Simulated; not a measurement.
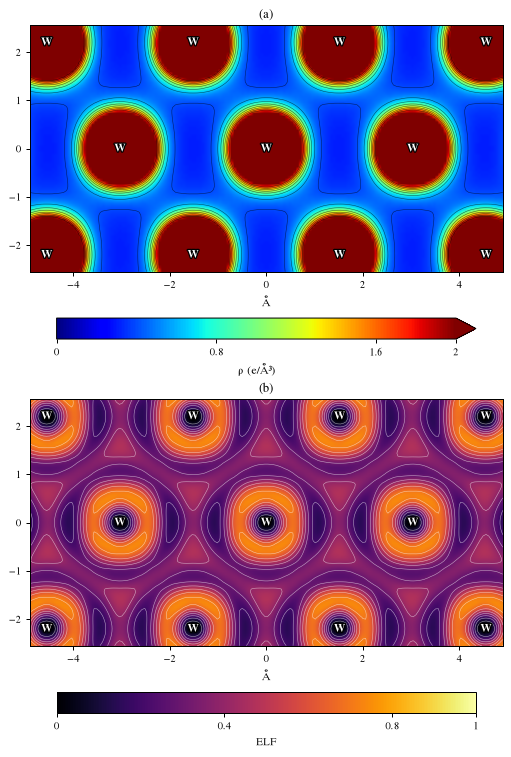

Figure. W. (a) valence electron density; (b) ELF on the (110) plane of the conventional cell.

Space group I4/mmm; changed on purpose from its base cell (strain -0.025 along x and y, -0.050 along z, atoms carried along); computed pressure about 24 GPa in this cell.

All numbers below come from an electronic-structure code, DFT PBEsol, scalar-relativistic, plane waves, PAW.

Input file:

```
crystal:
  lattice:
    - [-1.5573675, 1.5573675, 1.517435]
    - [1.5573675, -1.5573675, 1.517435]
    - [1.5573675, 1.5573675, -1.517435]
  atoms:
    - { symbol: W, position: [0.0, 0.0, 0.0] }
basis:
  ecutwfc: 420
kpoints:
  mp_grid: { grid: [20, 20, 20] }
hamiltonian:
  xc: pbesol
scf:
  occupations: { method: gaussian, width: 0.15 }
output:
  forces: true
  stress: true
  eigenvalues: true
  write_density: true
  write_potential: true
  elf: true
  volumetric_format: npy
```

Launched as:

```sh
dft run input.yaml --threads 1 --pin off --max-ram 2560MiB --backend cpu --events-out ev --progress --plain --runs-dir out
```

Below, planes, directions and counts refer to the conventional cell (a = 3.11 Å, b = 3.11 Å, c = 3.03 Å, α = 90.00°, β = 90.00°, γ = 90.00°).

Describe what can be read from this map.

Atoms in the plane: W.
W–W (2.67 Å): ρ at the midpoint is about 0.46 e/Å³; the ELF is about 0.35 at the midpoint.
Between the atoms the lowest density in this plane is 0.31 e/Å³.
The features right at W lie inside the PAW spheres, where the map follows smoothed inner orbitals and isn't to be read closely.

Time and hardware: the PBEsol single point behind this took 14 s of wall time on one thread of AMD EPYC (Zen 3), with a peak memory of 0.41 GiB. The host was shared with other jobs. The program was a development build.
